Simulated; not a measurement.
**Single-point calculation of Mo$_{2}$Rh**

Mo$_{2}$Rh (3 atoms in the cell), computed with DFT r2SCAN, scalar-relativistic, plane waves, PAW, no spin polarisation.

The structure derives from a Materials Project entry. It belongs to a series of runs on one base structure; here: structure listed in a database for this formula (Fmmm, No. 69). Figures and captions count atoms from 1; the log counts them from 0 in places.

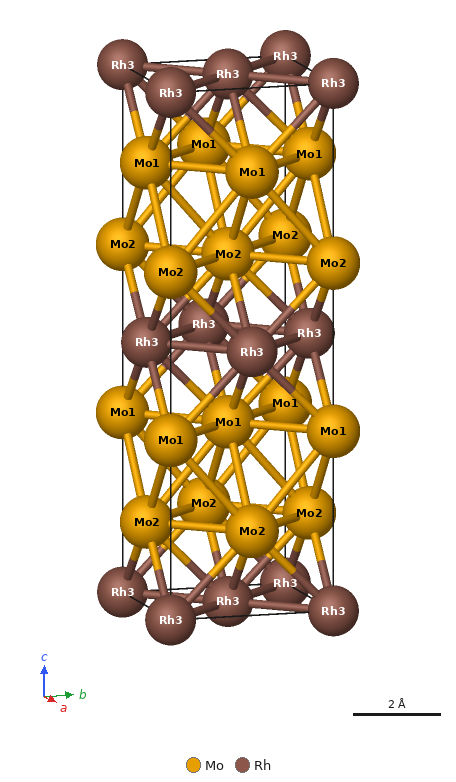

The structure (ball-and-stick view of the cell 4 times as large as that of the calculation, set on its symmetry axes, seen slightly off an axis; atoms are numbered from 1 in the order of the input).

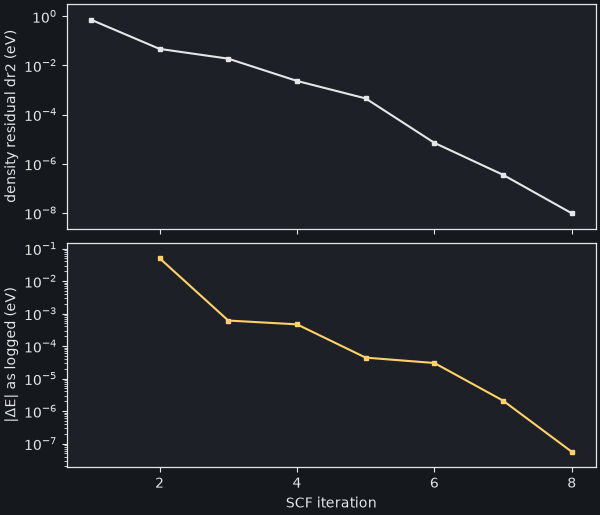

Convergence of the self-consistent field: density residual dr2 and size of the energy change against the SCF iteration. The residual falls at every step.

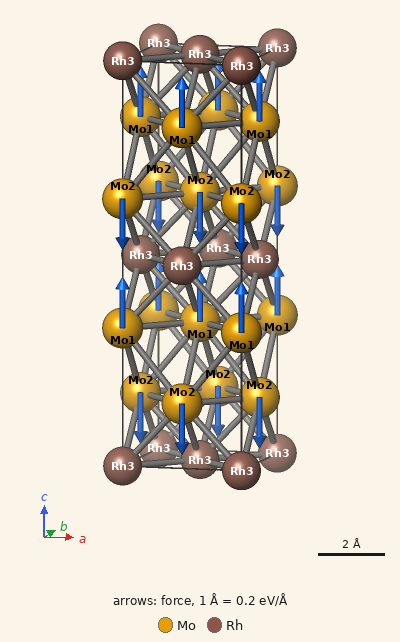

Forces on the atoms as blue arrows (ball-and-stick view of the cell 4 times as large as that of the calculation, set on its symmetry axes, seen slightly off an axis; atoms are numbered from 1 in the order of the input). The largest act on Mo1, Mo2 (0.32 eV/Å). The geometry is not a stationary point of this energy.

The input that produced these results follows, with the program's output.

**Input**
```yaml
crystal:
  lattice:
    - [0.0, 1.973752, 6.208803]
    - [1.875332, 0.0, 6.208803]
    - [1.875332, 1.973752, 0.0]
  atoms:
    - { symbol: Mo, position: [0.340579, 0.340579, 0.659421] }
    - { symbol: Mo, position: [0.659421, 0.659421, 0.340579] }
    - { symbol: Rh, position: [0.0, 0.0, 0.0] }
basis:
  ecutwfc: 500
kpoints:
  mp_grid: { grid: [6, 6, 6] }
hamiltonian:
  xc: r2scan
scf:
  occupations: { method: gaussian, width: 0.1 }
  lower_state_search: "off"
output:
  forces: true
  stress: true
  eigenvalues: true
```

Launch command:
```bash
dft run input.yaml --threads 4 --pin off --max-ram 10240MiB --backend cpu --events-out ev --progress --plain --runs-dir out
```

**Log**
```
basis.fft_grid_basis auto: the FFT boxes are laid along the combinations [[1, -1, 0], [0, 1, 0], [0, 0, 1]] of the cell's own vectors, 2.723, 6.486 and 2.723 Å long. The dense box has 20×48×20 points. Along the cell's own vectors, as sized, it would have 48×48×20, 2.40 times as many. basis.fft_grid_basis: typed keeps the cell's own vectors: state it where this run's energies or levels are differenced outside the engine with another run's, or held beside a run that keeps those vectors.
Engine: dft, x86_64-unknown-linux-gnu
Pseudopotentials: kind: paw
Pseudopotential: Mo, paw, valence charge 14, recommended cutoff 500 eV (meta_gga), Mo.paw
Pseudopotential: Rh, paw, valence charge 17, recommended cutoff 500 eV (meta_gga), Rh.paw
Functional definition: r2SCAN
  parameter k0 = 0.174
  parameter k1 = 0.065
  parameter a1 = 4.9479
  exchange = r2scan_x(k0 = k0, k1 = k1, a1 = a1)
  correlation = r2scan_c
Crystal: 3 atoms, lattice volume = 45.963 Å³
Basis set: ecut = 500 eV, 1143 PW (Γ), FFT grids on a1−a2, a2, a3, exchange–correlation on 80×192×80 points (64 copies of the dense FFT grid, shifted against one another)
Bands: 27, of which v1, the nominal top of the filled ones, is band 23 counted from 1 (22 counted from 0)
Symmetry: 8 space group operations
Space group: Fmmm (ITA 69), of the structure as read, at distance tolerance 3.6e-5 Å
k-points: 46 of 216
Non-local potential: Mo, projectors of the file, l = 0: 3, l = 1: 2, l = 2: 2, l = 3: 1
Non-local potential: Rh, projectors of the file, l = 0: 3, l = 1: 2, l = 2: 2, l = 3: 1
PAW form: soft (Blöchl's): semilocal exchange-correlation on the pseudo side does not see the compensation charge
PAW frozen core: Mo, regenerated for the run's functional (the file was generated under x = pbe(κ = 0.804, μ = 0.2195149727645171), c = pbe(β = 0.06672455060314922))
PAW frozen core: Rh, regenerated for the run's functional (the file was generated under x = pbe(κ = 0.804, μ = 0.2195149727645171), c = pbe(β = 0.06672455060314922))
PAW one-centre angular grid: Mo, 590 points (default); XC on 160 Gauss nodes
PAW one-centre angular grid: Rh, 590 points (default); XC on 160 Gauss nodes
Initial density: superposition of atomic densities (neutral atoms: chi_scale 0, normalization atom), corrected by the library's trained network
Initial wavefunctions: pseudopotential atomic-orbital guess
Functional: x = r2scan, c = r2scan; τ floored in thin density (d = 2e-4 eV/Å³)
SCF iter   1: F=-16350.103667 eV  HF=-16350.754067 eV  |F-HF|=6.50e-1  |Δ(HF+E_count)|=         —  Δρ=2.49e-2  dr2=7.23e-1  dr2_τ=7.77e-2  ethr=1.77e-3  ⟨swp⟩=5.3  Hψ=4735  notcnv=0
preconditioner: auto → Kerker (q_TF=auto, 2.719 Å⁻¹)  [metal: Δε(μ)=0.102 eV  Ē_g=4.768 eV  σ=0.100 eV  W_gap=0.49  n_scr=12 (ndim 8)  ℏωp=25.1 eV  f_vac=0.000  D(μ)=0.53/eV (n_scr^D=2)]
SCF iter   2: F=-16350.679898 eV  HF=-16350.703532 eV  |F-HF|=2.36e-2  |Δ(HF+E_count)|=   5.05e-2  Δρ=1.21e-2  dr2=4.67e-2  dr2_τ=2.80e-2  ethr=1.61e-3  ⟨swp⟩=2.0  Hψ=1970  notcnv=0  defer=17
SCF iter   3: F=-16350.691562 eV  HF=-16350.704141 eV  |F-HF|=1.26e-2  |Δ(HF+E_count)|=   6.09e-4  Δρ=5.43e-3  dr2=1.87e-2  dr2_τ=2.82e-4  ethr=1.04e-4  ⟨swp⟩=2.0  Hψ=1860  notcnv=0  defer=18
SCF iter   4: F=-16350.702108 eV  HF=-16350.703676 eV  |F-HF|=1.57e-3  |Δ(HF+E_count)|=   4.65e-4  Δρ=1.63e-3  dr2=2.32e-3  dr2_τ=4.35e-5  ethr=4.15e-5  ⟨swp⟩=2.1  Hψ=1692  notcnv=0  defer=18
SCF iter   5: F=-16350.703224 eV  HF=-16350.703632 eV  |F-HF|=4.08e-4  |Δ(HF+E_count)|=   4.40e-5  Δρ=4.85e-4  dr2=4.51e-4  dr2_τ=1.06e-5  ethr=5.14e-6  ⟨swp⟩=2.1  Hψ=1914  notcnv=0  defer=18
SCF iter   6: F=-16350.703598 eV  HF=-16350.703602 eV  |F-HF|=4.32e-6  |Δ(HF+E_count)|=   3.01e-5  Δρ=1.08e-4  dr2=7.02e-6  dr2_τ=5.62e-7  ethr=1.00e-6  ⟨swp⟩=2.0  Hψ=1609  notcnv=0  defer=18
SCF iter   7: F=-16350.703604 eV  HF=-16350.703604 eV  |F-HF|=1.70e-7  |Δ(HF+E_count)|=   2.09e-6  Δρ=1.95e-5  dr2=3.51e-7  dr2_τ=1.98e-8  ethr=1.56e-8  ⟨swp⟩=2.0  Hψ=1682  notcnv=0  defer=18
SCF iter   8: F=-16350.703604 eV  HF=-16350.703604 eV  |F-HF|=4.17e-9  |Δ(HF+E_count)|=   5.57e-8  Δρ=4.42e-6  dr2=9.55e-9  dr2_τ=3.38e-10  ethr=2.22e-10  ⟨swp⟩=6.0  Hψ=4600  notcnv=0
SCF 1 converged in 8 iterations: F = -16350.703604 eV  dr2 = 9.55e-9
  greatest PAW one-centre occupation: 1.000 electrons in one spin orbital (limit 2), on the Rh atom at site 2 (counted from 0), in its partial waves of l = 0
SCF converged after 8 iterations
Free energy (F): -16350.703604 eV
Harris-Foulkes:  -16350.703604 eV  (|F-HF|=4.17e-9)
Internal energy: -16350.699906 eV  (E = F + TS)
E sigma→0 (E₀):  -16350.701755 eV
Entropy (-TS):   -0.003698 eV (-1.233 meV/atom)
Fermi energy:    20.699340 eV
--- Per-component energies (eV) ---
  E_band       = -264.633375
  E_kinetic    = 1450.353163
  E_local      = -3400.769771  (includes V_loc(G=0)·N_el)
  E_nonlocal   = 638.544526
  E_hartree    = 1190.352405
  E_xc         = -573.252517
  E_vxc        = -826.147092  (∫ρ·V_xc dr)
  E_paw        = -10037.887037  (= ΣΔE_a)
  E_vpaw       = -562.700795  (= ΣTr[D̂ρ^β])
  E_aug_tail   = 0.000641  (compensation charges beyond the density's cutoff)
  E_vtau       = 55.381179  (kinetic-family band-sum trace: ∫τ·v_τ [+ j·A + Jᵃ·Aᵃ] dr)
  E_ewald      = -5617.228948
  E_core_change = -0.812367  (= ΣΔE_core)
  E_smearing   = -0.003698  (= −TS)
  E_closure    = 0.000000  (closes the sum)
  Σ components = -16350.703604   (vs F -16350.703604, Δ=0.00e0)
--- Forces (eV/Å), atoms counted from 1 ---
  atom   1  Mo     0.00000000     0.00000000     0.31617032
  atom   2  Mo     0.00000000     0.00000000    -0.31617032
  atom   3  Rh     0.00000000     0.00000000     0.00000000
  max |Σ_I F_I| component: 0.00e0 eV/Å
--- Stress (GPa, compression-positive) ---
       -7.259756       0.000000       0.000000
        0.000000      -8.420387       0.000000
        0.000000       0.000000      -5.719523
  P = ⅓ Tr σ = -7.1332 GPa (-71.332 kbar)
--- Band table (eV; the first three rows and the last of 46) ---
  k-point 0: bands = ["-60.0909", "-42.3560", "-42.2622", "-27.2305", "-26.9797", "-26.9454", "-15.8972", "-15.3580", "-15.1671", "-15.0967", "-15.0243", "-14.9880", "13.1361", "15.2635", "15.6812", "15.7971", "16.6079", "18.4403", "18.4855", "18.9224", "19.8342", "20.3381", "20.9529", "21.3452", "22.3213", "22.3282", "23.1855"]
  k-point 1: bands = ["-60.0819", "-42.3184", "-42.2364", "-27.2211", "-27.0597", "-26.9523", "-15.8426", "-15.4705", "-15.2910", "-15.2735", "-15.0981", "-14.9918", "13.9450", "15.6258", "16.1924", "16.2794", "17.3648", "18.1758", "18.7862", "18.8675", "18.9288", "19.8069", "19.8797", "21.0928", "21.9555", "22.7706", "23.5950"]
  k-point 2: bands = ["-60.0639", "-42.2376", "-42.1893", "-27.2446", "-27.2023", "-26.9380", "-15.9319", "-15.9241", "-15.5715", "-15.3614", "-15.0322", "-14.9706", "15.4517", "15.6709", "16.2735", "17.2073", "18.0267", "18.3566", "18.8309", "18.9382", "19.0241", "19.1752", "20.0540", "21.5750", "21.8716", "22.6835", "23.4953"]
  k-point 45: bands = ["-60.0909", "-42.3573", "-42.2610", "-27.2307", "-26.9797", "-26.9454", "-15.8670", "-15.3901", "-15.1633", "-15.0949", "-15.0281", "-14.9898", "14.2701", "14.6100", "14.9374", "15.4346", "17.5617", "17.6754", "18.7245", "19.0525", "19.5373", "20.0094", "20.4466", "21.0953", "21.4740", "23.6388", "23.8371"]
```

**Summary**

```csv
quantity,value
outcome,converged
space group (tolerance 0.01 Å),Fmmm (69)
electrons treated,45
free energy,−16350.7036 eV
Fermi energy,20.699 eV
gap on the k-point mesh,none (metallic)
pressure,−7.13 GPa
largest force (length of the vector),0.316 eV/Å
hardware,"4 threads of Intel Xeon (Sapphire Rapids), 192 GiB of memory available, shared host"
wall time,2.8 s (CPU time 9.3 s)
peak memory,0.5 GiB
```

**Remarks**

The cell is under a tension of 7.1 GPa at this level, so it is not at its equilibrium volume.
